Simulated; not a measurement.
Geometry relaxation of BaGePt (part 1 of 2)

BaGePt (P2₁3, 12 atoms in the cell), computed with DFT LDA, scalar-relativistic, plane waves, PAW, no spin polarisation.

The structure derives from an entry of the Crystallography Open Database.

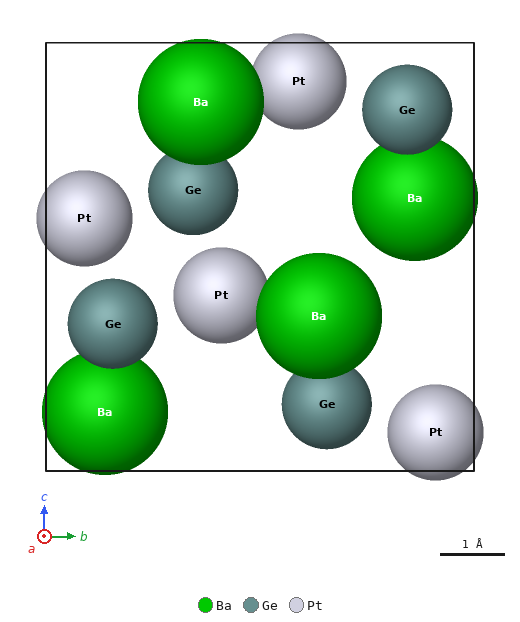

The input geometry (spheres-only view of the cell of the calculation, along the a axis). An atom can appear more than once, as a periodic image.

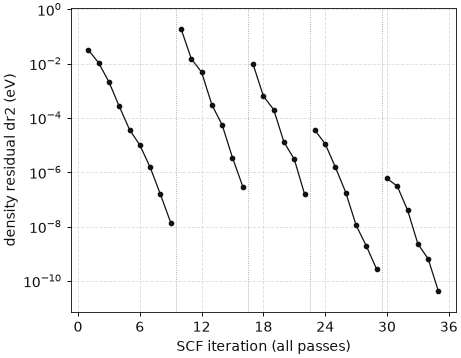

Convergence of the self-consistent field: density residual dr2 against the SCF iteration. The dotted lines part the SCF passes of the relaxation: geometry steps, rejected trials and re-solves on a re-selected basis. The 5 passes take 6 to 9 iterations each, 35 in all.

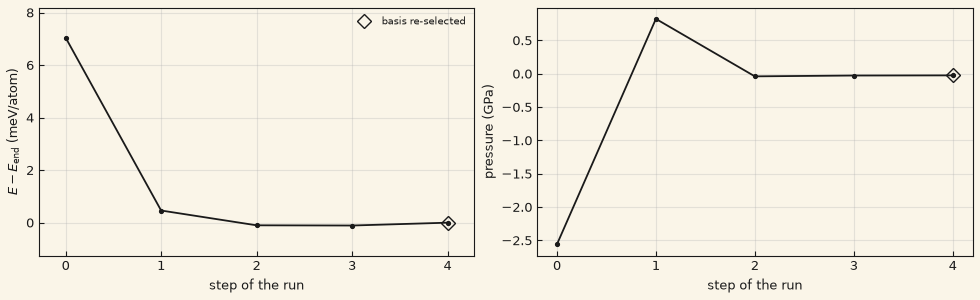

Progress of the relaxation, step by step (the first geometry is step 0 here and step 1 in the log).

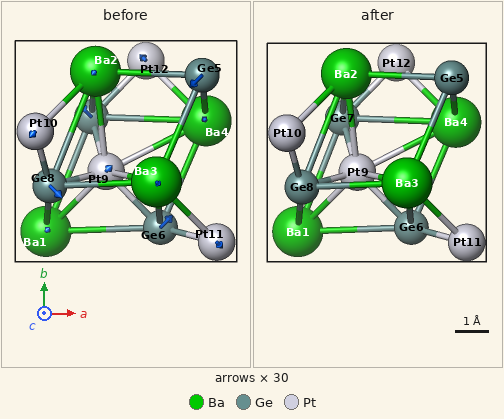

Before (left) and after (right) the relaxation, at one scale (ball-and-stick view of the cell of the calculation, along the c axis). The blue arrows give the displacements (without the part carried along by the change of the cell), magnified 30 times. The largest moves relative to the cell, 0.022 Å, are those of Ge5, Ge6, Ge7 and Ge8. By element the largest moves are Ge 0.022 Å, Pt 0.011 Å, Ba 0.007 Å. The volume changes by −3.3 %, with a = b = c 6.747 → 6.673 Å (−1.1 %). Among the contacts that change: Ba1–Ge6 3.539 → 3.485 Å, Ba1–Pt10 3.431 → 3.384 Å, Ba1–Pt9 3.179 → 3.148 Å, Ge5–Pt10 2.427 → 2.404 Å. The space group stays P2_13 (No. 198). After 3 geometry steps the energy has fallen by 7.2 meV per atom. The largest force component goes from 0.04 to 0.0022 eV/Å. The pressure goes from −2.56 to −0.02 GPa. A last SCF at the same geometry on a re-selected plane-wave basis shifts the energy by +0.1 meV per atom. (Atoms are counted from 1 in the order of the input.)

The input that produced these results follows, with the program's output.

**Input**
```yaml
crystal:
  lattice:
    - [6.747, 0.0, 0.0]
    - [0.0, 6.747, 0.0]
    - [0.0, 0.0, 6.747]
  atoms:
    - { symbol: Ba, position: [0.138, 0.138, 0.138] }
    - { symbol: Ba, position: [0.362, 0.862, 0.638] }
    - { symbol: Ba, position: [0.638, 0.362, 0.862] }
    - { symbol: Ba, position: [0.862, 0.638, 0.362] }
    - { symbol: Ge, position: [0.844, 0.844, 0.844] }
    - { symbol: Ge, position: [0.656, 0.156, 0.344] }
    - { symbol: Ge, position: [0.344, 0.656, 0.156] }
    - { symbol: Ge, position: [0.156, 0.344, 0.656] }
    - { symbol: Pt, position: [0.41, 0.41, 0.41] }
    - { symbol: Pt, position: [0.09, 0.59, 0.91] }
    - { symbol: Pt, position: [0.91, 0.09, 0.59] }
    - { symbol: Pt, position: [0.59, 0.91, 0.09] }
basis:
  ecutwfc: 420
kpoints:
  mp_grid: { grid: [6, 6, 6] }
hamiltonian:
  xc: lda
scf:
  occupations: { method: gaussian, width: 0.1 }
output:
  forces: true
  stress: true
  eigenvalues: true
relax:
  adjacent_minimum: "off"
  f_tol: 0.005
  max_steps: 80
  cell: { stress_tol: 0.05 }
```

Launch command:
```bash
dft run input.yaml --threads 4 --pin off --max-ram 10240MiB --backend cpu --events-out ev --progress --plain --runs-dir out
```

**What the program printed**
```
Engine: dft, x86_64-unknown-linux-gnu
Pseudopotentials: kind: paw
Pseudopotential: Ba, paw, valence charge 10, recommended cutoff 420 eV (normal), Ba.paw
Pseudopotential: Ge, paw, valence charge 14, recommended cutoff 420 eV (normal), Ge.paw
Pseudopotential: Pt, paw, valence charge 18, recommended cutoff 420 eV (normal), Pt.paw
Functional definition: SPW92
  exchange = slater_x
  correlation = pw_c
Crystal: 12 atoms, lattice volume = 307.137 Å³
Basis set: ecut = 420 eV, 6031 PW (Γ)
Bands: 101, of which v1, the nominal top of the filled ones, is band 84 counted from 1 (83 counted from 0)
Symmetry: 12 space group operations
Space group: P213 (ITA 198), of the structure as read, at distance tolerance 6.7e-5 Å
k-points: 24 of 216 (time reversal used)
Non-local potential: Ba, projectors of the file, l = 0: 3, l = 1: 2, l = 2: 2, l = 3: 2
Non-local potential: Ge, projectors of the file, l = 0: 2, l = 1: 2, l = 2: 3, l = 3: 1
Non-local potential: Pt, projectors of the file, l = 0: 3, l = 1: 2, l = 2: 2, l = 3: 1
PAW form: soft (Blöchl's): semilocal exchange-correlation on the pseudo side does not see the compensation charge
PAW frozen core: Ba, regenerated for the run's functional, and the local potential with it (the file was generated under x = pbe(κ = 0.804, μ = 0.2195149727645171), c = pbe(β = 0.06672455060314922))
PAW frozen core: Ge, regenerated for the run's functional, and the local potential with it (the file was generated under x = pbe(κ = 0.804, μ = 0.2195149727645171), c = pbe(β = 0.06672455060314922))
PAW frozen core: Pt, regenerated for the run's functional, and the local potential with it (the file was generated under x = pbe(κ = 0.804, μ = 0.2195149727645171), c = pbe(β = 0.06672455060314922))
PAW one-centre angular grid: Ba, 194 points (default); XC on 64 Gauss nodes
PAW one-centre angular grid: Ge, 590 points (default); XC on 64 Gauss nodes
PAW one-centre angular grid: Pt, 590 points (default); XC on 64 Gauss nodes
Initial density: superposition of atomic densities (neutral atoms: chi_scale 0, normalization atom), corrected by the library's trained network
Initial wavefunctions: pseudopotential atomic-orbital guess
Functional: x = slater, c = lda
SCF iter   1: F=—  HF=-88972.377443 eV  |F-HF|=—  |Δ(HF+E_count)|=         —  Δρ=4.41e-3  dr2=3.19e-2  ethr=1.77e-3  ⟨swp⟩=7.2  Hψ=9955  notcnv=0  defer=15
preconditioner: auto → Kerker (q_TF=auto, 2.467 Å⁻¹)  [metal: Δε(μ)=0.019 eV  Ē_g=8.770 eV  σ=0.100 eV  W_gap=0.11  n_scr=80 (ndim 8)  ℏωp=19.9 eV  f_vac=0.000  D(μ)=2.97/eV (n_scr^D=18)]
SCF iter   2: F=—  HF=-88972.368057 eV  |F-HF|=—  |Δ(HF+E_count)|=   9.39e-3  Δρ=2.36e-3  dr2=1.07e-2  ethr=1.90e-5  ⟨swp⟩=2.3  Hψ=4504  notcnv=0  defer=19
SCF iter   3: F=—  HF=-88972.366450 eV  |F-HF|=—  |Δ(HF+E_count)|=   1.61e-3  Δρ=7.41e-4  dr2=2.13e-3  ethr=6.34e-6  ⟨swp⟩=2.0  Hψ=4120  notcnv=0  defer=19
SCF iter   4: F=—  HF=-88972.365904 eV  |F-HF|=—  |Δ(HF+E_count)|=   5.46e-4  Δρ=2.47e-4  dr2=2.68e-4  ethr=1.27e-6  ⟨swp⟩=2.0  Hψ=3950  notcnv=0  defer=19
SCF iter   5: F=—  HF=-88972.365875 eV  |F-HF|=—  |Δ(HF+E_count)|=   2.94e-5  Δρ=9.34e-5  dr2=3.73e-5  ethr=1.59e-7  ⟨swp⟩=2.0  Hψ=3613  notcnv=0  defer=19
SCF iter   6: F=—  HF=-88972.365730 eV  |F-HF|=—  |Δ(HF+E_count)|=   1.45e-4  Δρ=4.44e-5  dr2=1.00e-5  ethr=2.22e-8  ⟨swp⟩=2.5  Hψ=4203  notcnv=0  defer=19
SCF iter   7: F=—  HF=-88972.365728 eV  |F-HF|=—  |Δ(HF+E_count)|=   1.72e-6  Δρ=1.62e-5  dr2=1.54e-6  ethr=5.98e-9  ⟨swp⟩=2.0  Hψ=3791  notcnv=0  defer=19
SCF iter   8: F=—  HF=-88972.365728 eV  |F-HF|=—  |Δ(HF+E_count)|=   2.99e-7  Δρ=4.47e-6  dr2=1.53e-7  ethr=9.15e-10  ⟨swp⟩=2.0  Hψ=4190  notcnv=0  defer=19
SCF iter   9: F=-88972.365727 eV  HF=-88972.365727 eV  |F-HF|=1.13e-8  |Δ(HF+E_count)|=   3.04e-8  Δρ=1.35e-6  dr2=1.40e-8  ethr=5.95e-11  ⟨swp⟩=10.4  Hψ=11652  notcnv=0
SCF 1 converged in 9 iterations: F = -88972.365727 eV  dr2 = 1.40e-8
  greatest PAW one-centre occupation: 1.000 electrons in one spin orbital (limit 2), on the Pt atom at site 11 (counted from 0), in its partial waves of l = 0
relax step   1: F+E_penalty+E_count = -88972.36572746 eV  Δ(F+E_penalty+E_count) = +0.000e0 eV  max|allowed force component| = 3.976e-2 eV/Å  Δτ_max = 0.0000 Å  P = -2.558 GPa  Ω = 307.137 Å³  (9 SCF iters, dr2 threshold 1.00e-7 eV, accepted)
Crystal: 12 atoms, lattice volume = 294.304 Å³
Basis set: ecut = 420 eV, 5743 PW (Γ)
Initial density: handed on by an earlier stage of this run
Initial wavefunctions: those handed on with the density
iter 1 solved again at ethr=1.09e-4 eV; its pass at ethr=3.10e-3 eV (dr2=1.84e-1 eV) is discarded
SCF iter   1: F=—  HF=-88972.484914 eV  |F-HF|=—  |Δ(HF+E_count)|=         —  Δρ=5.67e-3  dr2=1.93e-1  ethr=1.09e-4  ⟨swp⟩=2.0  Hψ=11744  notcnv=0
preconditioner: auto → Kerker (q_TF=auto, 2.485 Å⁻¹)  [metal: Δε(μ)=0.017 eV  Ē_g=14.466 eV  σ=0.100 eV  W_gap=0.10  n_scr=80 (ndim 8)  ℏωp=24.5 eV  f_vac=0.000  D(μ)=2.92/eV (n_scr^D=18)]
SCF iter   2: F=—  HF=-88972.449028 eV  |F-HF|=—  |Δ(HF+E_count)|=   3.59e-2  Δρ=1.94e-3  dr2=1.51e-2  ethr=1.09e-4  ⟨swp⟩=2.0  Hψ=3798  notcnv=0
SCF iter   3: F=—  HF=-88972.446350 eV  |F-HF|=—  |Δ(HF+E_count)|=   2.68e-3  Δρ=1.01e-3  dr2=4.84e-3  ethr=9.00e-6  ⟨swp⟩=1.7  Hψ=2800  notcnv=0
SCF iter   4: F=—  HF=-88972.444963 eV  |F-HF|=—  |Δ(HF+E_count)|=   1.39e-3  Δρ=2.15e-4  dr2=3.03e-4  ethr=2.88e-6  ⟨swp⟩=2.0  Hψ=4270  notcnv=0
SCF iter   5: F=—  HF=-88972.444738 eV  |F-HF|=—  |Δ(HF+E_count)|=   2.25e-4  Δρ=1.08e-4  dr2=5.46e-5  ethr=1.80e-7  ⟨swp⟩=2.0  Hψ=4285  notcnv=0
SCF iter   6: F=—  HF=-88972.444707 eV  |F-HF|=—  |Δ(HF+E_count)|=   3.09e-5  Δρ=3.15e-5  dr2=3.43e-6  ethr=3.25e-8  ⟨swp⟩=2.0  Hψ=4179  notcnv=0
SCF iter   7: F=-88972.444707 eV  HF=-88972.444707 eV  |F-HF|=1.25e-7  |Δ(HF+E_count)|=   3.37e-7  Δρ=8.49e-6  dr2=2.96e-7  ethr=7.14e-10  ⟨swp⟩=9.9  Hψ=12140  notcnv=0
SCF 2 converged in 7 iterations: F = -88972.444707 eV  dr2 = 2.96e-7
relax step   2: F+E_penalty+E_count = -88972.44470702 eV  Δ(F+E_penalty+E_count) = -7.898e-2 eV  max|allowed force component| = 1.549e-2 eV/Å  Δτ_max = 0.0194 Å  P = +0.823 GPa  Ω = 294.304 Å³  energy of the carried Pulay correction = +1.621e-3 eV  (7 SCF iters, dr2 threshold 1.20e-6 eV, accepted)
Crystal: 12 atoms, lattice volume = 297.181 Å³
iter 1 solved again at ethr=4.07e-6 eV; its pass at ethr=3.10e-3 eV (dr2=6.85e-3 eV) is discarded
SCF iter   1: F=—  HF=-88972.453543 eV  |F-HF|=—  |Δ(HF+E_count)|=         —  Δρ=1.24e-3  dr2=9.43e-3  ethr=4.07e-6  ⟨swp⟩=2.0  Hψ=10394  notcnv=0
preconditioner: auto → Kerker (q_TF=auto, 2.481 Å⁻¹)  [metal: Δε(μ)=0.019 eV  Ē_g=14.491 eV  σ=0.100 eV  W_gap=0.11  n_scr=80 (ndim 8)  ℏωp=24.4 eV  f_vac=0.000  D(μ)=2.84/eV (n_scr^D=6)]
SCF iter   2: F=—  HF=-88972.451780 eV  |F-HF|=—  |Δ(HF+E_count)|=   1.76e-3  Δρ=4.01e-4  dr2=6.36e-4  ethr=4.07e-6  ⟨swp⟩=2.0  Hψ=3147  notcnv=0
SCF iter   3: F=—  HF=-88972.451530 eV  |F-HF|=—  |Δ(HF+E_count)|=   2.50e-4  Δρ=2.13e-4  dr2=2.02e-4  ethr=3.78e-7  ⟨swp⟩=2.0  Hψ=2778  notcnv=0
SCF iter   4: F=—  HF=-88972.451474 eV  |F-HF|=—  |Δ(HF+E_count)|=   5.57e-5  Δρ=4.62e-5  dr2=1.28e-5  ethr=1.20e-7  ⟨swp⟩=2.4  Hψ=4428  notcnv=0
SCF iter   5: F=—  HF=-88972.451470 eV  |F-HF|=—  |Δ(HF+E_count)|=   4.72e-6  Δρ=2.33e-5  dr2=3.00e-6  ethr=7.59e-9  ⟨swp⟩=2.0  Hψ=4228  notcnv=0
SCF iter   6: F=-88972.451468 eV  HF=-88972.451469 eV  |F-HF|=8.39e-8  |Δ(HF+E_count)|=   9.92e-7  Δρ=6.50e-6  dr2=1.56e-7  ethr=7.14e-10  ⟨swp⟩=8.1  Hψ=11535  notcnv=0
SCF 3 converged in 6 iterations: F = -88972.451468 eV  dr2 = 1.56e-7
  greatest PAW one-centre occupation: 1.000 electrons in one spin orbital (limit 2), on the Pt atom at site 10 (counted from 0), in its partial waves of l = 0
relax step   3: F+E_penalty+E_count = -88972.45146849 eV  Δ(F+E_penalty+E_count) = -6.761e-3 eV  max|allowed force component| = 5.799e-3 eV/Å  Δτ_max = 0.0028 Å  P = -0.039 GPa  Ω = 297.181 Å³  energy of the carried Pulay correction = +1.252e-3 eV  (6 SCF iters, dr2 threshold 1.20e-6 eV, accepted)
Crystal: 12 atoms, lattice volume = 297.100 Å³
iter 1 solved again at ethr=1.96e-8 eV; its pass at ethr=3.10e-3 eV (dr2=3.29e-5 eV) is discarded
SCF iter   1: F=—  HF=-88972.451711 eV  |F-HF|=—  |Δ(HF+E_count)|=         —  Δρ=1.40e-4  dr2=3.51e-5  ethr=1.96e-8  ⟨swp⟩=2.0  Hψ=8999  notcnv=0
preconditioner: auto → Kerker (q_TF=auto, 2.481 Å⁻¹)  [metal: Δε(μ)=0.019 eV  Ē_g=14.481 eV  σ=0.100 eV  W_gap=0.11  n_scr=80 (ndim 8)  ℏωp=24.4 eV  f_vac=0.000  D(μ)=2.85/eV (n_scr^D=6)]
SCF iter   2: F=—  HF=-88972.451703 eV  |F-HF|=—  |Δ(HF+E_count)|=   8.08e-6  Δρ=7.28e-5  dr2=1.11e-5  ethr=1.96e-8  ⟨swp⟩=1.3  Hψ=2453  notcnv=0
SCF iter   3: F=—  HF=-88972.451566 eV  |F-HF|=—  |Δ(HF+E_count)|=   1.37e-4  Δρ=1.37e-5  dr2=1.50e-6  ethr=6.62e-9  ⟨swp⟩=2.0  Hψ=4211  notcnv=0
SCF iter   4: F=—  HF=-88972.451565 eV  |F-HF|=—  |Δ(HF+E_count)|=   3.15e-7  Δρ=6.76e-6  dr2=1.78e-7  ethr=8.92e-10  ⟨swp⟩=2.6  Hψ=3888  notcnv=0
SCF iter   5: F=—  HF=-88972.451565 eV  |F-HF|=—  |Δ(HF+E_count)|=   4.33e-8  Δρ=1.71e-6  dr2=1.12e-8  ethr=1.06e-10  ⟨swp⟩=2.0  Hψ=4200  notcnv=0
SCF iter   6: F=—  HF=-88972.451565 eV  |F-HF|=—  |Δ(HF+E_count)|=  4.07e-10  Δρ=8.46e-7  dr2=1.90e-9  ethr=1.25e-12  ⟨swp⟩=6.5  Hψ=9749  notcnv=0
SCF iter   7: F=-88972.451565 eV  HF=-88972.451565 eV  |F-HF|=5.82e-11  |Δ(HF+E_count)|=   2.15e-9  Δρ=2.59e-7  dr2=2.67e-10  ethr=1.13e-12  ⟨swp⟩=4.0  Hψ=7932  notcnv=0
SCF 4 converged in 7 iterations: F = -88972.451565 eV  dr2 = 2.67e-10
relax step   4: F+E_penalty+E_count = -88972.45156530 eV  Δ(F+E_penalty+E_count) = -9.680e-5 eV  max|allowed force component| = 2.244e-3 eV/Å  Δτ_max = 0.0027 Å  P = -0.026 GPa  Ω = 297.100 Å³  energy of the carried Pulay correction = +1.262e-3 eV  (7 SCF iters, dr2 threshold 2.10e-9 eV, accepted)
Initial wavefunctions: pseudopotential atomic-orbital guess (no wavefunctions were taken with the density)
iter 1 solved again at ethr=1.32e-6 eV; its pass at ethr=3.10e-3 eV (dr2=2.22e-3 eV) is discarded
SCF iter   1: F=—  HF=-88972.450407 eV  |F-HF|=—  |Δ(HF+E_count)|=         —  Δρ=3.41e-5  dr2=5.93e-7  ethr=1.32e-6  ⟨swp⟩=4.0  Hψ=16357  notcnv=0
eigensolver tolerance schedule: the retry pair's looser diagonalisation over-reported the residual by 3752.43 of it (diagonalisation noise at an unbounded share of the residual, at the tolerance the schedule requests for it); recorded, not acted on — ethr = c·dr2/N_el stays at c = 1.0e-1
SCF iter   2: F=—  HF=-88972.450267 eV  |F-HF|=—  |Δ(HF+E_count)|=   1.40e-4  Δρ=1.94e-5  dr2=3.04e-7  ethr=3.53e-10  ⟨swp⟩=3.4  Hψ=6061  notcnv=0
SCF iter   3: F=—  HF=-88972.450267 eV  |F-HF|=—  |Δ(HF+E_count)|=   1.48e-9  Δρ=6.49e-6  dr2=4.00e-8  ethr=1.81e-10  ⟨swp⟩=2.7  Hψ=4329  notcnv=0
SCF iter   4: F=—  HF=-88972.450267 eV  |F-HF|=—  |Δ(HF+E_count)|=   2.13e-8  Δρ=9.39e-7  dr2=2.30e-9  ethr=2.38e-11  ⟨swp⟩=2.1  Hψ=3906  notcnv=0
SCF iter   5: F=—  HF=-88972.450267 eV  |F-HF|=—  |Δ(HF+E_count)|=  1.60e-10  Δρ=3.58e-7  dr2=6.40e-10  ethr=1.37e-12  ⟨swp⟩=2.0  Hψ=4413  notcnv=0
SCF iter   6: F=-88972.450267 eV  HF=-88972.450267 eV  |F-HF|=2.91e-11  |Δ(HF+E_count)|=  5.82e-11  Δρ=9.16e-8  dr2=4.06e-11  ethr=1.00e-12  ⟨swp⟩=4.8  Hψ=9696  notcnv=0
SCF 5 converged in 6 iterations: F = -88972.450267 eV  dr2 = 4.06e-11
  greatest PAW one-centre occupation: 1.000 electrons in one spin orbital (limit 2), on the Pt atom at site 8 (counted from 0), in its partial waves of l = 0
```

Time and hardware: a run of the LDA cell relaxation behind this (12 atoms in its input) took 84 s on 4 threads of Intel Xeon Platinum 8488C (Sapphire Rapids), with a peak memory of 1.3 GiB. The host was shared, so the time is rough. The program was a development build.
